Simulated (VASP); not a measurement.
# Infrared spectrum of GaN from first principles

GaN, hexagonal, space group P6₃mc (No. 186), a = 3.158 Å and c = 5.148 Å. Zone-centre modes computed with LDA in VASP (14 × 14 × 8 k-points), at the computed lattice constants. Each line is drawn with a width of 12 cm⁻¹, chosen for the plot; the lines are those of transverse modes, and the longitudinal ones of polar modes lie higher.

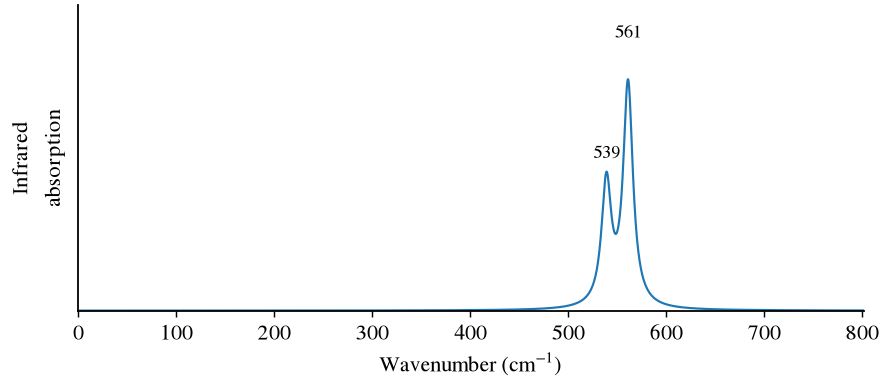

Of the 12 modes at the zone centre three are acoustic. The other 9 lie at six frequencies. In the infrared spectrum the mode at 561.2 cm⁻¹ is the strongest.

| frequency (cm⁻¹) | modes | infrared (strongest = 100) |
| --- | --- | --- |
| 140.0 | 2 | 0 |
| 337.1 | 1 | 0 |
| 539.1 | 1 | 55 |
| 561.2 | 2 | 100 |
| 570.1 | 2 | 0 |
| 697.7 | 1 | 0 |

The run (VASP, DFPT phonons and dielectric response, LDA, GaN, 4 atoms, k-mesh 14×14×8, cutoff 560 eV) took 4 min on 8 MPI ranks of Intel Xeon 6975P-C (Granite Rapids), shared host.
